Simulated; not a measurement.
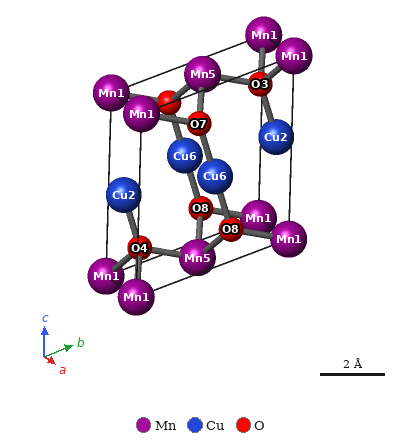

Fig. 1: The starting structure (ball-and-stick view of the cell of the calculation, seen slightly off an axis; atoms are numbered from 1 in the order of the input).

## MnCuO₂: geometry relaxation (part 1 of 3)

MnCuO₂ (8 atoms in the cell), computed with DFT PBE+U, scalar-relativistic, plane waves, PAW, Ueff = 3.9 eV on Mn d; Ueff = 4 eV on Cu d, spin-polarised.

The structure derives from a Materials Project entry. Figures and captions count atoms from 1; the log counts them from 0 in places.

The input:
```yaml
crystal:
  lattice:
    - [2.7876207775, -1.44638316, 0.0]
    - [2.7876207775, 4.33914948, 0.0]
    - [1.3693959183, 1.44638316, 5.7007968161]
  atoms:
    - { symbol: Mn, position: [0.0, 0.0, 0.0], spin: 3.76 }
    - { symbol: Cu, position: [0.5, 0.0, 0.5], spin: -0.05 }
    - { symbol: O, position: [0.482683106, -0.1129235915, 0.8222224093] }
    - { symbol: O, position: [0.517316894, 0.1129235915, 0.1777775907] }
    - { symbol: Mn, position: [0.5, 0.5, 0.0], spin: -3.76 }
    - { symbol: Cu, position: [1.0, 0.5, 0.5], spin: 0.05 }
    - { symbol: O, position: [0.9826831064, 0.3870764075, 0.8222224096] }
    - { symbol: O, position: [1.0173168936, 0.6129235925, 0.1777775904] }
basis:
  ecutwfc: 420
  ecutrho_ratio: 4
kpoints:
  mp_grid: { grid: [8, 6, 4] }
hamiltonian:
  xc: pbe
  hubbard:
    sites:
      - { species: Mn, l: d, u_eff: 3.9, starting_ns: start.occupation_matrices }
      - { species: Cu, l: d, u_eff: 4.0, starting_ns: start.occupation_matrices }
    ns_hold: { iters: 6 }
scf:
  occupations: { method: gaussian, width: 0.05 }
  lower_state_search: "off"
output:
  forces: true
  stress: true
  eigenvalues: true
  populations: true
  efg:
    contact_densities: true
    quadrupole_moments_barn: { Cu: -0.22, Mn: 0.33, O: -0.02558 }
magnetization:
  spin_polarized: true
relax:
  f_tol: 0.01
  max_steps: 40
```

Hardware: 4 threads of Arm Neoverse V1, 24 GiB of memory available, shared host.

Launch command:
```bash
dft run input.yaml --threads 4 --pin off --max-ram 10240MiB --backend cpu --events-out ev --progress --plain --runs-dir out
```

Log:
```
Warning: output.stress: scf.convergence.dr2_threshold = 1e-7 eV (the SCF's general default) is looser than the 8e-10 eV advised for a printed stress (1e-10 eV for each atom of the cell: 8). What an SCF threshold leaves in a stress goes as its square root, and in the free energy as the threshold itself, and one threshold admits the most on a small cell: of the crystals measured, under no hybrid functional and no lock of the moments, on runs that ended without the residual-converged pass, on stresses that held no estimate of that error, the worst erred by over 100 MPa in a component at 1e-7 eV an atom and by under 5 at 1e-10. Every solve of this run answers to scf.convergence.dr2_threshold, and the tensor of one is reported: a single SCF on the reported geometry and on this run's grids (its basis.xc_grid and basis.ecutrho_ratio typed), with scf.convergence.dr2_threshold at 8e-10 eV or tighter, prints it and tightens no other solve. Else set scf.convergence.dr2_threshold to 8e-10 eV or tighter. The threshold is an SCF's pass mark: one that does not reach it within its budget of iterations ends unconverged, or closes short of it on a stop that the run arms, and scf.convergence.dr2_threshold's page says what that costs each kind of run
Mn: projections on atomic orbitals take those of the free atom [Ne] 3s2 3p6 3d5 4s2, of charge +0.00 (hamiltonian.pseudopotentials.projection_atoms); the dataset's partial waves leave at most 9.0e-7 of an orbital's norm unspanned inside its sphere
Cu: projections on atomic orbitals take those of the free atom [Ne] 3s2 3p6 3d10 4s1, of charge +0.00 (hamiltonian.pseudopotentials.projection_atoms); the dataset's partial waves leave at most 2.0e-6 of an orbital's norm unspanned inside its sphere
O: projections on atomic orbitals take those of the free atom [He] 2s2 2p4, of charge +0.00 (hamiltonian.pseudopotentials.projection_atoms); the dataset's partial waves leave at most 1.9e-8 of an orbital's norm unspanned inside its sphere
hamiltonian.hubbard.sites[].starting_ns: atoms 0, 1, 4, 5 take their starting occupation matrices from start.occupation_matrices, whose run converged (SHA-256 )
Engine: dft, aarch64-unknown-linux-gnu
Pseudopotentials: kind: paw
Pseudopotential: Mn, paw, valence charge 15, recommended cutoff 420 eV (normal), Mn.paw
Pseudopotential: Cu, paw, valence charge 19, recommended cutoff 420 eV (normal), Cu.paw
Pseudopotential: O, paw, valence charge 6, recommended cutoff 420 eV (normal), O.paw
Functional definition: PBE
  parameter kappa = 0.804
  parameter beta = 0.06672455060314922
  exchange = pbe_x(kappa = kappa, mu = beta*pi^2/3)
  correlation = pbe_c(beta = beta)
Crystal: 8 atoms, lattice volume = 91.942 Å³
Basis set: ecut = 420 eV, 1799 PW (Γ), exchange–correlation on 48×72×90 points (8 copies of the dense FFT grid, shifted against one another)
Bands: 60, of which v1, the nominal top of the filled ones, is band 46 counted from 1 (45 counted from 0)
Symmetry: 2 space group operations
Space group: P-1 (ITA 2), of the structure as read, at distance tolerance 4.5e-5 Å
Magnetic group: BNS 2.7 (UNI 7), of the structure as read, at distance tolerance 4.5e-5 Å
k-points: 100 of 192
Non-local potential: Mn, projectors of the file, l = 0: 3, l = 1: 2, l = 2: 3, l = 3: 1
Non-local potential: Cu, projectors of the file, l = 0: 3, l = 1: 2, l = 2: 3, l = 3: 1
Non-local potential: O, projectors of the file, l = 0: 2, l = 1: 2, l = 2: 1
PAW form: soft (Blöchl's): semilocal exchange-correlation on the pseudo side does not see the compensation charge
PAW one-centre angular grid: Mn, 590 points (default); XC on 64 Gauss nodes
PAW one-centre angular grid: Cu, 590 points (default); XC on 64 Gauss nodes
PAW one-centre angular grid: O, 110 points (default); XC on 64 Gauss nodes
Initial density: superposition of atomic densities (chi_scale 0.1, normalization cell, long waves kept (reshape's long-wave potential 0.21 eV rms))
Starting moments: Σ|m| = 7.62 μB on 4 of 8 sites
Starting magnetic order: antiferromagnet; a translation exchanges its spin sublattices: spin-degenerate at every k-point
Initial wavefunctions: pseudopotential atomic-orbital guess
Functional: x = pbe(κ = 0.804, μ = 0.2195149727645171), c = pbe(β = 0.06672455060314922)
WARN: the translation (0.5, 0.5, 0) carries every atom to within crystal.symmetry.tolerance of an atom of its element with the starting moment reversed, but both spin channels are solved: site 6 translated lies 1.12e-9 (fractional; 4.96e-9 Å) from site 2 (counted from 0 in this solve's list of atoms, which can differ from the deck's where the deck declares a space group, asks for a supercell or sets defects), and one channel is solved only where every such distance is under 5.68e-14 (fractional). A two-channel solve makes about twice the Hamiltonian applications of a one-channel solve. Where the deck types every atom, coordinates typed digit for digit as the partner's plus the translation, between 0 and 1 (0.2553 and 0.7553), lie under that distance; relaxed ones, or ones converted from Cartesian, may not. crystal.symmetry.spin_inversion_symmetry: false solves both channels without this notice (see the input reference for what else it changes)
SCF iter   1: F=—  HF=-23313.853927 eV  |F-HF|=—  |Δ(HF+E_count)|=         —  Δρ=7.16e-2 (↑7.16e-2 ↓7.16e-2)  dr2=1.41e1  dr2_m=6.86e-1  M=0.000 μB ∫|m|=7.974 μB  β_m=0.30  ethr=3.10e-3  ⟨swp⟩=5.3  Hψ=38200  notcnv=0  defer=141
preconditioner: auto → Resta (q_TF=auto, 2.729 Å⁻¹)  ε∞=8.1  [insulator: Δε(μ)=0.543 eV  Ē_g=11.237 eV  σ=0.050 eV  W_gap=1.00  n_scr=30 (ndim 8)  ℏωp=30.0 eV  f_vac=0.000  D(μ)=0.00/eV (n_scr^D=0)  ε∞_Penn≈8.1]
spin=Collinear: Resta preconditioning applied to the charge; magnetization (m = ρ↑ − ρ↓) channel mixes plain (no charge-response kernel on spin).
SCF iter   2: F=—  HF=-23312.265503 eV  |F-HF|=—  |Δ(HF+E_count)|=    1.59e0  Δρ=3.22e-2 (↑3.22e-2 ↓3.22e-2)  dr2=6.90e-1  dr2_m=5.21e-1  M=0.000 μB ∫|m|=8.214 μB  β_m=0.30  ethr=3.10e-3  ⟨swp⟩=3.0  Hψ=24200  notcnv=0  defer=1180
SCF iter   3: F=—  HF=-23312.592262 eV  |F-HF|=—  |Δ(HF+E_count)|=   3.27e-1  Δρ=2.35e-2 (↑2.35e-2 ↓2.35e-2)  dr2=3.63e-1  dr2_m=2.70e-1  M=0.000 μB ∫|m|=8.242 μB  β_m=0.30  ethr=7.50e-4  ⟨swp⟩=2.0  Hψ=14266  notcnv=0  defer=1180
SCF iter   4: F=—  HF=-23312.848731 eV  |F-HF|=—  |Δ(HF+E_count)|=   2.56e-1  Δρ=1.36e-2 (↑1.36e-2 ↓1.36e-2)  dr2=4.80e-2  dr2_m=1.38e-1  M=0.000 μB ∫|m|=8.267 μB  β_m=0.30  ethr=3.95e-4  ⟨swp⟩=3.0  Hψ=22664  notcnv=0  defer=1180
SCF iter   5: F=—  HF=-23312.946623 eV  |F-HF|=—  |Δ(HF+E_count)|=   9.79e-2  Δρ=9.75e-3 (↑9.75e-3 ↓9.75e-3)  dr2=2.63e-2  dr2_m=7.16e-2  M=0.000 μB ∫|m|=8.281 μB  β_m=0.30  ethr=5.22e-5  ⟨swp⟩=2.5  Hψ=18950  notcnv=0  defer=1180
SCF iter   6: F=—  HF=-23312.991856 eV  |F-HF|=—  |Δ(HF+E_count)|=   4.52e-2  Δρ=6.89e-3 (↑6.89e-3 ↓6.89e-3)  dr2=4.98e-3  dr2_m=3.84e-2  M=0.000 μB ∫|m|=8.291 μB  β_m=0.30  ethr=2.86e-5  ⟨swp⟩=2.1  Hψ=18294  notcnv=0  defer=1180
Mixer restart at iter 6: flushing history
spin-set hold released at iteration 6 (site moments contracting): the magnetisation degrees of freedom join the quasi-Newton model from the next iteration; the mixer history was flushed
SCF iter   7: F=—  HF=-23313.013910 eV  |F-HF|=—  |Δ(HF+E_count)|=   2.21e-2  Δρ=4.93e-3 (↑4.93e-3 ↓4.93e-3)  dr2=2.56e-3  dr2_m=1.97e-2  M=0.000 μB ∫|m|=8.297 μB  β_m=0.30  ethr=5.41e-6  ⟨swp⟩=2.5  Hψ=18586  notcnv=0  defer=1180
Mixer restart at iter 7: flushing history
SCF iter   8: F=—  HF=-23313.040310 eV  |F-HF|=—  |Δ(HF+E_count)|=         —  Δρ=9.14e-4 (↑9.14e-4 ↓9.14e-4)  dr2=9.21e-4  dr2_m=5.95e-4  M=0.000 μB ∫|m|=8.295 μB  β_m=0.30  ethr=2.78e-6  ⟨swp⟩=2.0  Hψ=21462  notcnv=0  defer=1180
SCF iter   9: F=—  HF=-23313.040772 eV  |F-HF|=—  |Δ(HF+E_count)|=   4.62e-4  Δρ=6.91e-4 (↑6.91e-4 ↓6.91e-4)  dr2=5.55e-4  dr2_m=3.42e-4  M=0.000 μB ∫|m|=8.293 μB  β_m=0.65  ethr=1.00e-6  ⟨swp⟩=1.0  Hψ=11130  notcnv=0  defer=1180
SCF iter  10: F=—  HF=-23313.041453 eV  |F-HF|=—  |Δ(HF+E_count)|=   6.82e-4  Δρ=2.48e-4 (↑2.48e-4 ↓2.48e-4)  dr2=1.28e-4  dr2_m=2.74e-5  M=0.000 μB ∫|m|=8.285 μB  β_m=0.65  ethr=6.03e-7  ⟨swp⟩=2.0  Hψ=19450  notcnv=0  defer=1180
SCF iter  11: F=—  HF=-23313.041463 eV  |F-HF|=—  |Δ(HF+E_count)|=   9.84e-6  Δρ=1.92e-4 (↑1.92e-4 ↓1.92e-4)  dr2=6.45e-5  dr2_m=6.00e-6  M=0.000 μB ∫|m|=8.283 μB  β_m=0.68  ethr=1.39e-7  ⟨swp⟩=2.0  Hψ=19220  notcnv=0  defer=1180
SCF iter  12: F=—  HF=-23313.041463 eV  |F-HF|=—  |Δ(HF+E_count)|=   1.10e-7  Δρ=5.84e-5 (↑5.84e-5 ↓5.83e-5)  dr2=8.61e-6  dr2_m=6.56e-7  M=0.000 μB ∫|m|=8.282 μB  β_m=0.65  ethr=7.01e-8  ⟨swp⟩=2.0  Hψ=18606  notcnv=0  defer=1180
SCF iter  13: F=—  HF=-23313.041463 eV  |F-HF|=—  |Δ(HF+E_count)|=   5.55e-7  Δρ=3.80e-5 (↑3.80e-5 ↓3.80e-5)  dr2=3.66e-6  dr2_m=9.55e-8  M=0.000 μB ∫|m|=8.281 μB  β_m=0.57  ethr=2.72e-9  ⟨swp⟩=10.1  Hψ=57024  notcnv=0
iter 14 did not close the SCF: its close was put off until two iterations running show no level that it waits for move by more than its bar (scf_convergence_deferred on its scf_iter line)
SCF iter  14: F=-23313.041462 eV  HF=-23313.041462 eV  |F-HF|=3.18e-8  |Δ(HF+E_count)|=   3.17e-7  Δρ=9.22e-6 (↑9.22e-6 ↓9.21e-6)  dr2=3.20e-7  dr2_m=1.03e-8  M=0.000 μB ∫|m|=8.281 μB  β_m=0.73  ethr=2.72e-9  ⟨swp⟩=4.0  Hψ=38248  notcnv=0
SCF iter  15: F=-23313.041462 eV  HF=-23313.041462 eV  |F-HF|=1.86e-8  |Δ(HF+E_count)|=   1.20e-7  Δρ=5.44e-6 (↑5.42e-6 ↓5.44e-6)  dr2=7.62e-8  dr2_m=2.65e-9  M=0.000 μB ∫|m|=8.281 μB  ethr=3.48e-10  ⟨swp⟩=2.0  Hψ=29734  notcnv=0
SCF 1 converged in 15 iterations: F = -23313.041462 eV  dr2 = 7.62e-8
  greatest PAW one-centre occupation: 1.002 electrons in one spin orbital (limit 2), on the Mn atom at site 4 (counted from 0), in its partial waves of l = 1
relax step   1: F+E_penalty+E_count = -23313.04146233 eV  Δ(F+E_penalty+E_count) = +0.000e0 eV  max|allowed force component| = 7.632e-2 eV/Å  Δτ_max = 0.0000 Å  (15 SCF iters, dr2 threshold 2.50e-6 eV, accepted)
Initial density: handed on by an earlier stage of this run
Starting moments: Σ|m| = 7.62 μB on 4 of 8 sites; this step starts from the density that it was given
Initial wavefunctions: those handed on with the density
the translation (0.5, 0.5, 0) carries every atom to within crystal.symmetry.tolerance of an atom of its element with the starting moment reversed, but both spin channels are solved: site 3 translated lies 1.84e-8 (fractional; 1.02e-7 Å) from site 7 (counted from 0 in this solve's list of atoms, which can differ from the deck's where the deck declares a space group, asks for a supercell or sets defects), and one channel is solved only where every such distance is under 5.68e-14 (fractional). A two-channel solve makes about twice the Hamiltonian applications of a one-channel solve. Where the deck types every atom, coordinates typed digit for digit as the partner's plus the translation, between 0 and 1 (0.2553 and 0.7553), lie under that distance; relaxed ones, or ones converted from Cartesian, may not. crystal.symmetry.spin_inversion_symmetry: false solves both channels without this notice (see the input reference for what else it changes)
iter 1 solved again at ethr=6.79e-8 eV; its pass at ethr=3.10e-3 eV (dr2=6.25e-5 eV) is discarded
```

Timing: the PBE+U relaxation behind this (8 atoms in its input) took 2.3 min of wall time on 4 threads of Arm Neoverse V1. The machine was shared with other jobs. The program was a development build.
